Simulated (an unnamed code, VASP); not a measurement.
**Cross-check of Be14C8N between VASP and the unnamed code**

One calculation is typed for both programs; each brings its own data sets and cutoff. How far apart do they land? The structure shown is the end of the VASP relaxation below.

Method: plane waves, with VASP 6.6.1 beside it; single point at PBE, in the unnamed code.

## (1) Set-up

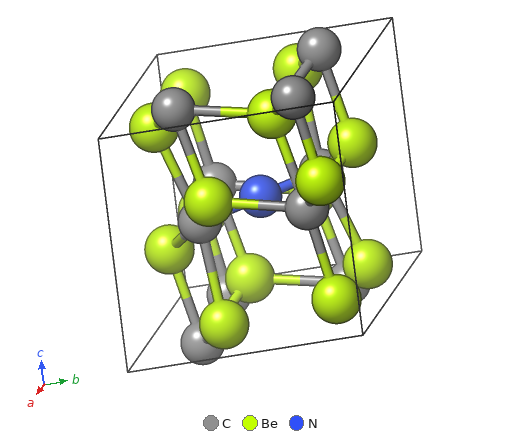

The starting structure, seen slightly off an axis (carbon grey, beryllium green, nitrogen blue). Some periodic images of atoms are drawn too.

The cell holds 23 atoms: 8 C, 14 Be and 1 N. Cell: a = 6.124 Å, b = 6.124 Å, c = 6.124 Å, α = 60.0°, β = 60.0°, γ = 60.0°. It derives from Be2C. Nearest the centre at fractional (0.250, 0.250, 0.500): N23 at 0.04 Å, C4 at 1.26 Å, C6 at 1.27 Å, Be10 at 2.45 Å, Be12 at 2.46 Å, Be11 at 2.46 Å, Be13 at 2.46 Å, Be17 at 2.48 Å. The cell carries charge +1.

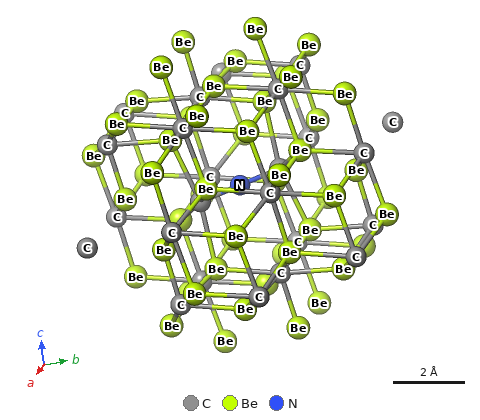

The atoms within 5 Å of the centre. Bonds to atoms that aren't drawn are left out.

## (2) VASP: relaxation, PBE

This run makes the geometry at which the two programs are then compared.

Lines of VASP's logs that name or quote its potential files are left out.

Contents of INCAR:

```
SYSTEM = Be14C8N
PREC = Normal
ENCUT = 400
EDIFF = 1E-05
NELM = 120
ISMEAR = 0
SIGMA = 0.05
LREAL = Auto
ALGO = Fast
GGA = PE
NELECT = 64
NBANDS = 55
LORBIT = 11
LWAVE = .FALSE.
LCHARG = .FALSE.
NCORE = 3
IBRION = 2
NSW = 60
ISIF = 2
EDIFFG = -0.05
POTIM = 0.4
MAXMIX = 40
ISYM = 0
```

Contents of POSCAR:

```
Be14C8N
1.0
    0.0000000000      4.3300000000      4.3300000000
    4.3300000000      0.0000000000      4.3300000000
    4.3300000000      4.3300000000      0.0000000000
C Be N
8 14 1
Direct
    0.0015536536     -0.0029279115      0.0041029144
    0.0041951615     -0.0030245078      0.4992794058
   -0.0062884920      0.4994440658      0.0046939622
    0.0010150264      0.5025661460      0.4969257212
    0.4930262236      0.0014533926     -0.0005590146
    0.4980501908     -0.0010074350      0.5050896014
    0.5021132256      0.5000503048     -0.0000551491
    0.4983496884      0.5012123054      0.5028350027
    0.3728377288      0.3667657156      0.8820386813
    0.3721046339      0.8713117682      0.3780477915
    0.3747190535      0.8792645252      0.8722727201
    0.8796503209      0.3759794418      0.3734404562
    0.8685959137      0.3744095429      0.8773591849
    0.8691033689      0.8777161925      0.3803825794
    0.8761927802      0.8777432117      0.8729231028
    0.1233030986      0.1233963023      0.1267604099
    0.1230657151      0.6300099867      0.1221589190
    0.1122636194      0.6263450215      0.6306939508
    0.6271480236      0.1182287670      0.1346205576
    0.6273070280      0.1188097314      0.6254133828
    0.6265933259      0.6258639586      0.1217987413
    0.6261700969      0.6230145070      0.6251134266
    0.3740171944      0.3715929688      0.3745055480
```

Contents of KPOINTS:

```
Automatic mesh
0
Gamma
2 2 2
0 0 0
```

Potentials, in the order of the species: C, Be and N (PBE family, release 64).

Started as:

```sh
> mpirun -np 3 vasp_std
```

Numbers of over 12 decimals in the logs are rounded to 6 here.

Log:

```text
[banner, memory and clock lines left out]
running    3 mpi-ranks, on    1 nodes
 distrk:  each k-point on    3 cores,    1 groups
 distr:  one band on    3 cores,    1 groups

 POSCAR found type information on POSCAR C BeN
 POSCAR found :  3 types and      23 ions
 LDA part: xc-table for (Slater+PW92), standard interpolation
 POSCAR, INCAR and KPOINTS ok, starting setup
 FFT: planning ... GRIDC
 FFT: planning ... GRID_SOFT
 FFT: planning ... GRID
 WAVECAR not read
 entering main loop
       N       E                     dE             d eps       ncg     rms          rms(c)
DAV:   1     0.109500995058E+03    0.10950E+03   -0.24279E+04   880   0.862E+02
DAV:   2    -0.130741057403E+03   -0.24024E+03   -0.22325E+03  1148   0.198E+02
DAV:   3    -0.145633557970E+03   -0.14893E+02   -0.14617E+02  1184   0.455E+01
DAV:   4    -0.145966258516E+03   -0.33270E+00   -0.33161E+00  1152   0.778E+00
DAV:   5    -0.145976625664E+03   -0.10367E-01   -0.10360E-01  1192   0.114E+00BRMIX: very serious problems
 the old and the new charge density differ
 old charge density:    65.00000 new   64.00000
    0.163E+01
RMM:   6    -0.139364459306E+03    0.66122E+01   -0.23057E+01   880   0.123E+01    0.101E+01
RMM:   7    -0.137374399253E+03    0.19901E+01   -0.37558E+00   880   0.624E+00    0.443E+00
RMM:   8    -0.137236124965E+03    0.13827E+00   -0.97942E-01   880   0.316E+00    0.229E+00
RMM:   9    -0.137222504377E+03    0.13621E-01   -0.13725E-01   881   0.132E+00    0.909E-01
RMM:  10    -0.137218734189E+03    0.37702E-02   -0.22347E-02   885   0.646E-01    0.301E-01
RMM:  11    -0.137218703612E+03    0.30577E-04   -0.51756E-03   890   0.262E-01    0.172E-01
RMM:  12    -0.137218804455E+03   -0.10084E-03   -0.10356E-03   906   0.118E-01    0.106E-01
RMM:  13    -0.137218866016E+03   -0.61561E-04   -0.24337E-04   880   0.608E-02    0.364E-02
RMM:  14    -0.137218883749E+03   -0.17733E-04   -0.52244E-05   795   0.282E-02    0.143E-02
RMM:  15    -0.137218884397E+03   -0.64772E-06   -0.10382E-05   634   0.115E-02
   1 F= -.13721888E+03 E0= -.13721251E+03  d E =-.137219E+03
[... from here on, the cycles between the ionic steps are left out ...]
   2 F= -.13772331E+03 E0= -.13771841E+03  d E =-.504422E+00
   3 F= -.13782033E+03 E0= -.13781558E+03  d E =-.601442E+00
  34 F= -.14059920E+03 E0= -.14059920E+03  d E =-.167014E-01
  35 F= -.14060172E+03 E0= -.14060172E+03  d E =-.192142E-01
  36 F= -.14060504E+03 E0= -.14060504E+03  d E =-.332935E-02
  37 F= -.14060980E+03 E0= -.14060980E+03  d E =-.808937E-02
  38 F= -.14061177E+03 E0= -.14061177E+03  d E =-.196495E-02
  39 F= -.14061321E+03 E0= -.14061321E+03  d E =-.340856E-02
  40 F= -.14061393E+03 E0= -.14061393E+03  d E =-.718745E-03
  41 F= -.14061527E+03 E0= -.14061527E+03  d E =-.205756E-02
  42 F= -.14061438E+03 E0= -.14061438E+03  d E =-.116962E-02
  43 F= -.14061550E+03 E0= -.14061550E+03  d E =-.228782E-02
  44 F= -.14061597E+03 E0= -.14061597E+03  d E =-.470169E-03
  45 F= -.14061628E+03 E0= -.14061628E+03  d E =-.776619E-03
  46 F= -.14061655E+03 E0= -.14061655E+03  d E =-.268741E-03
 trial-energy change:   -0.000269  1 .order   -0.000269   -0.000444   -0.000093
 step:   0.2323(harm=  0.2323)  dis= 0.00125  next Energy=  -140.616559 (dE=-0.281E-03)
 bond charge predicted
       N       E                     dE             d eps       ncg     rms          rms(c)
DAV:   1    -0.140616560094E+03   -0.18235E-04   -0.12210E-03  1112   0.139E-01    0.100E-02
RMM:   2    -0.140616560083E+03    0.11396E-07   -0.37581E-05   715   0.230E-02
  47 F= -.14061656E+03 E0= -.14061656E+03  d E =-.282166E-03
 curvature:  -0.33 expect dE=-0.879E-04 dE for cont linesearch -0.328E-09
 trial: gam= 0.09315 g(F)=  0.267E-03 g(S)=  0.000E+00 ort = 0.261E-05 (trialstep = 0.193E+00)
 search vector abs. value=  0.327E-03
 reached required accuracy - stopping structural energy minimisation
```

Hardware: 3 MPI ranks of AMD EPYC 9R14 (Zen 4), shared host.

From OUTCAR (step 2):

```text
NELECT = 64

 ion  position               nearest neighbor table
   1  0.002  0.997  0.004-  17 1.84  16 1.85  11 1.87  19 1.87  15 1.88  14 1.88  13 1.89
   2  0.004  0.997  0.499-  10 1.84  18 1.85  16 1.86  14 1.87  15 1.87  20 1.88  12 1.90
   3  0.994  0.499  0.005-  21 1.84  12 1.84  18 1.87  16 1.88  13 1.89  17 1.89  15 1.89   9 1.90

 Found      8 irreducible k-points:

   k-points           NKPTS =      8   k-points in BZ     NKDIM =      8   number of bands    NBANDS=     55

   dimension x,y,z NGX =    30 NGY =   30 NGZ =   30
   dimension x,y,z NGXF=    60 NGYF=   60 NGZF=   60

   ENCUT  =  400.0 eV  29.40 Ry    5.42 a.u.   9.99  9.99  9.99*2*pi/ulx,y,z

 k-points in reciprocal lattice and weights: Automatic mesh
   0.00000000  0.00000000  0.00000000       0.125
   0.50000000  0.00000000  0.00000000       0.125
   0.00000000  0.50000000  0.00000000       0.125
   0.00000000  0.00000000  0.50000000       0.125
   0.50000000  0.50000000  0.50000000       0.125
   0.50000000  0.50000000  0.00000000       0.125
   0.00000000  0.50000000  0.50000000       0.125
   0.50000000  0.00000000  0.50000000       0.125

 average (electrostatic) potential at core
       1 -46.1656       2 -46.1662       3 -46.4734       4 -49.0088       5 -46.4729
       6 -49.0251       7 -46.1659       8 -46.1655       9 -31.9187      10 -32.2757
      11 -32.2727      12 -32.2724      13 -32.2706      14 -32.4670      15 -31.7936
      16 -31.9178      17 -32.2759      18 -32.2765      19 -32.2718      20 -32.2744
      21 -31.7928      22 -32.4675      23 -65.7394

 E-fermi :   7.0080

 k-point     1 :       0.0000    0.0000    0.0000
  band No.  band energies     occupation
    ...
     28       5.4108      2.00000
     29       6.0197      2.00000
     30       6.1874      2.00000
     31       6.3184      2.00000
     32       6.8096      2.00000
     33       8.2995      0.00000
     34       8.7355      0.00000
     35       8.8039      0.00000
     36       8.9544      0.00000
     37       9.8739      0.00000
    ...

 k-point     2 :       0.5000    0.0000    0.0000
  band No.  band energies     occupation
    ...
     28       4.3384      2.00000
     29       5.6957      2.00000
     30       5.6996      2.00000
     31       5.9335      2.00000
     32       6.5582      2.00000
     33       7.5381      0.00000
     34       8.1575      0.00000
     35       9.8115      0.00000
     36      10.7694      0.00000
     37      11.2973      0.00000
    ...

 k-point     3 :       0.0000    0.5000    0.0000
  band No.  band energies     occupation
    ...
     28       4.3286      2.00000
     29       5.6947      2.00000
     30       5.7139      2.00000
     31       5.9400      2.00000
     32       6.5496      2.00000
     33       7.4559      0.00000
     34       8.1406      0.00000
     35       9.8224      0.00000
     36      10.8055      0.00000
     37      11.3231      0.00000
    ...

  Total       -7.9616124     -7.9609440     -2.3257173     10.8287481     -0.1645661      0.1900403
  in kB      -78.5629763    -78.5563804    -22.9495310    106.8550741     -1.6238929      1.8752649
  external PRESSURE =     -60.0229626 kB  Pullay stress =       0.0000000 kB

  energy-cutoff  :      400.00
  volume of cell :      162.37
      direct lattice vectors                 reciprocal lattice vectors
     0.000000000  4.330000000  4.330000000    -0.115473441  0.115473441  0.115473441
     4.330000000  0.000000000  4.330000000     0.115473441 -0.115473441  0.115473441
     4.330000000  4.330000000  0.000000000     0.115473441  0.115473441 -0.115473441

 POSITION                                       TOTAL-FORCE (eV/Angst)
 -----------------------------------------------------------------------------------
      4.39120      4.38829      8.60149         0.002852      0.007278     -0.003689
      6.43961      6.43763      8.60144         0.002868      0.000269      0.002602
      6.48808      4.34056      2.20379         0.002641      0.003989     -0.008280
      4.13814      2.36115      2.19700         0.016096     -0.018234      0.002435
      4.34351      6.48592      2.20262         0.001468     -0.000545     -0.006240
      2.34955      4.14979      2.20937        -0.032857      0.034989      0.006731
      6.44059      6.43805      4.46535         0.004284      0.003742     -0.008156
      4.39158      4.39002      4.46570         0.000344     -0.004142     -0.005342
      5.41964      5.40995      3.27283        -0.001217     -0.003548      0.000960
      5.39344      3.17856      5.38655        -0.017593     -0.022583     -0.007002
      7.65240      5.43802      5.38423         0.012467      0.002155      0.005623
      3.17554      5.38794      5.38683        -0.005089     -0.003261      0.002272
      5.44231      7.65244      5.38786        -0.002130      0.016945     -0.002779
      5.44182      5.38690      7.73220         0.010484     -0.015619      0.009639
      7.57774      7.58020      7.68630         0.006216      0.001156     -0.003118
      1.08323      1.08580      1.13381         0.001314     -0.003743     -0.000100
      3.18374      1.06251      3.34609        -0.004815     -0.002945      0.007663
      5.43501      3.31538      3.34805         0.009237      0.008309     -0.004400
      1.05544      3.16893      3.35191        -0.003986     -0.006878      0.006461
      3.32948      5.44305      3.35104         0.013303      0.008530      0.005650
      3.25199      3.24872      5.38234        -0.001194      0.000023     -0.000419
      5.41179      5.41898      5.33401         0.003504     -0.020392      0.005471
      3.24489      3.25505      2.20451        -0.018194      0.014506     -0.005981
 -----------------------------------------------------------------------------------
    total drift:                               -0.008031      0.011369     -0.037966

  FREE ENERGIE OF THE ION-ELECTRON SYSTEM (eV)
  ---------------------------------------------------
  free  energy   TOTEN  =      -140.6165600828 eV

  energy  without entropy=     -140.6165600818  energy(sigma->0) =     -140.61656008

 reached required accuracy - stopping structural energy minimisation

 total charge
# of ion       s       p       d       tot
------------------------------------------
    1        0.819   1.693   0.000   2.512
    2        0.819   1.693   0.000   2.512
    3        0.805   1.686   0.000   2.490
    4        0.853   1.699   0.000   2.552
    5        0.805   1.686   0.000   2.491
    6        0.851   1.702   0.000   2.553
    7        0.819   1.693   0.000   2.512
    8        0.819   1.693   0.000   2.512
    9        0.436   0.877   0.000   1.313
   10        0.419   0.792   0.000   1.211
   11        0.419   0.792   0.000   1.212
   12        0.420   0.794   0.000   1.214
   13        0.420   0.794   0.000   1.214
   14        0.472   0.834   0.000   1.307
   15        0.409   0.772   0.000   1.181
   16        0.436   0.877   0.000   1.312
   17        0.418   0.789   0.000   1.208
   18        0.418   0.789   0.000   1.207
   19        0.421   0.796   0.000   1.217
   20        0.421   0.796   0.000   1.217
   21        0.408   0.772   0.000   1.180
   22        0.473   0.835   0.000   1.307
   23        1.293   2.589   0.000   3.882
--------------------------------------------------
tot         13.872  27.444   0.000  41.316

[... 3 further parts left out ...]
```

CONTCAR:

```
Be14C8N
   1.00000000000000
     0.0000000000000000    4.3300000000000001    4.3300000000000001
     4.3300000000000001    0.0000000000000000    4.3300000000000001
     4.3300000000000001    4.3300000000000001    0.0000000000000000
  C               Be              N
     8    14     1
Direct
     0.9929066008805404    0.9935800918181008    0.0205545950295899
     0.9930099054790141    0.9934669445404708    0.4937410130539352
     0.0064978837359211    0.5024609739072923    0.9959410875023498
     0.0485009069387665    0.4588904207988995    0.4967997576401293
     0.5017350896612393    0.0069526797527571    0.9961668491381173
     0.4630029673040310    0.0472434375401602    0.4953771209090551
     0.5153352544624072    0.5159226893964241    0.9715118583229911
     0.5154896906277945    0.5158489583624282    0.4983728872750626
     0.3768064286771645    0.3790427240375789    0.8726051934983415
     0.3662438295695138    0.8777630677539489    0.3678354919292002
     0.3660333676975948    0.8774366795915717    0.8898609478622586
     0.8775087820526467    0.3665633611663068    0.3668185501465930
     0.8773656137686027    0.3669429498860507    0.8899411672251210
     0.8865227541926247    0.8992058383176209    0.3575648163476373
     0.8878479172299315    0.8872780454110046    0.8627763522738533
     0.1312217291906549    0.1306274251920128    0.1195405948190916
     0.1414391308260755    0.6313306215247217    0.1039433161481376
     0.1418503634634228    0.6313724367416104    0.6238269499843001
     0.6311089768377477    0.1430034964321966    0.1007463583557895
     0.6310168628120709    0.1428944678562934    0.6260378531699620
     0.6211391391184247    0.6218956878425184    0.1291422370458341
     0.6167674630477191    0.6151052170895235    0.6347300166188891
     0.2557359221260657    0.2533897865405123    0.4960068819037834
```

(Continued in part 2 of 2.)

[Lines on the potential files, build, host, timing and source positions are cut from VASP's logs without a mark.]

[Logs are printed without paths, hosts, clocks, repeated set-up lines and the standing remarks that a program may print on its own settings, such as how far it seeks lower states.]

[Hosts, paths, dates, database ids (printed as entryN), source tags and the programs' standing remarks are cut or masked in the printed files.]
